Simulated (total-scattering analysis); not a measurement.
# Who sits next to whom in glassy 74SiO₂–26MgO (mol %)?

600 atoms of glassy 74SiO₂–26MgO (mol %) at 300 K were simulated by classical molecular dynamics, Morse and Coulomb pair potential with partial charges (Pedone, Malavasi, Menziani, Cormack and Segre, J. Phys. Chem. B 110, 11780 (2006)). The density is 2.91 g/cm³, the mean pressure 5.1 GPa. All curves are averages over 8.4 ps. How it was made: 600 atoms placed at random at 2.35 g/cm³, melted at 4000 K for 8 ps, cooled at 100 K/ps. So fast a quench leaves no time for crystals.

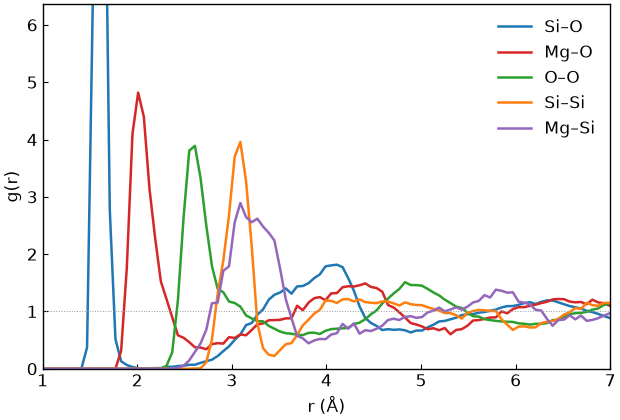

The first peak of Si–O runs out of the frame, up to g = 16. The Si–O curve has its first peak at 1.60 Å and its first minimum at 2.04 Å. Counting up to there gives 4.01 O atoms around each Si. Seen from O there are 1.70 Si: the same bonds, shared out over 2.35 times as many atoms. Between this shell and the next g(r) falls nearly to zero, so the count doesn't depend on the exact end. Far out g(r) tends to 1, the average density: there is no long-range order. Mg–Mg is not drawn, to keep the plot readable. O–O, Si–Si, Mg–Si and Mg–Mg pairs mostly aren't bonded: their first peaks are distances between second neighbours. Where g is still large at the end of a shell, the count depends much on where that end is set.

| pair a–b | first peak (Å) | end of the first shell (Å) | g there | b around a | a around b |
| --- | --- | --- | --- | --- | --- |
| Si–O | 1.60 | 2.04 | 0.01 | 4.01 | 1.70 |
| Mg–O | 2.02 | 2.70 | 0.38 | 5.04 | 0.75 |
| O–O | 2.58 | 3.72 | 0.60 | 11.35 | 11.35 |
| Si–Si | 3.07 | 3.44 | 0.29 | 3.48 | 3.48 |
| Mg–Si | 3.09 | 3.86 | 0.48 | 6.19 | 2.18 |
| Mg–Mg | 3.11 | 4.34 | 0.42 | 2.94 | 2.94 |

Measured cost: 83 s on 1 thread of Intel Xeon Platinum 8488C (Sapphire Rapids), shared host (LAMMPS, dynamics of 30116 steps in all, Mg19Si54O127, 600 atoms).
